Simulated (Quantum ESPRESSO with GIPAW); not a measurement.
# CSO: what the functional does to the shieldings

CSO, trigonal, space group R3m (No. 160). Shieldings were computed by the GIPAW method with LDA, Wu-Cohen and PBEsol in Quantum ESPRESSO, after the atoms had been relaxed in the given cell. Atoms, cutoff and mesh are the same in all of them. The shieldings leave out the macroscopic shape term, which is the same for all sites.

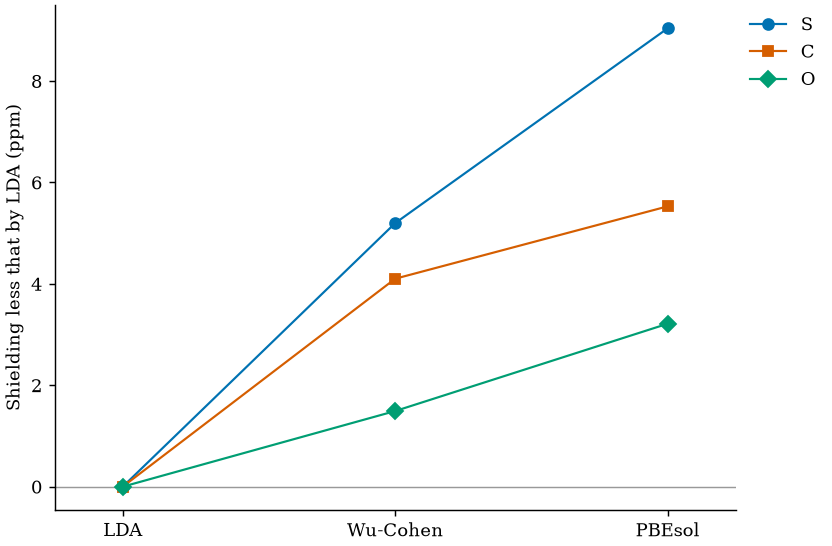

| site | neighbours | LDA (ppm) | Wu-Cohen (ppm) | PBEsol (ppm) |
| --- | --- | --- | --- | --- |
| S | one C at 1.56 Å | 713.1 | 718.3 | 722.2 |
| C | one O and one S at 1.17 to 1.56 Å | 4.8 | 8.9 | 10.3 |
| O | one C at 1.17 Å | 49.2 | 50.7 | 52.4 |

S answers most to the functional: its shielding spans 9.0 ppm, that of O only 3.2 ppm. A reference compound computed with the same functional takes up part of such changes, so shifts agree better than shieldings. The structure is taken as given: this run doesn't tell whether it is the form that the compound takes at room conditions.

Measured cost of this study's runs, whether or not they are used above (CSO, 3 atoms, k-mesh 4×4×4, cutoff 55 Ry), all on 4 MPI ranks of Intel Xeon Platinum 8259CL at 2.50GHz (Skylake/Cascade Lake), shared host:

| program | run | level | wall time |
| --- | --- | --- | --- |
| Quantum ESPRESSO's pw.x | SCF | PBEsol | 32 s |
| Quantum ESPRESSO's gipaw.x | NMR shieldings | PBEsol | 47 s |
| Quantum ESPRESSO's pw.x | SCF | Wu-Cohen | 52 s |
| Quantum ESPRESSO's gipaw.x | NMR shieldings | Wu-Cohen | 51 s |
| Quantum ESPRESSO's pw.x | SCF | LDA | 27 s |
| Quantum ESPRESSO's gipaw.x | NMR shieldings | LDA | 52 s |

Each time is that of one step. Some steps read the files of earlier runs, which need not all be listed here.

[This study's Quantum ESPRESSO runs used a patched development version (8.0dev).]
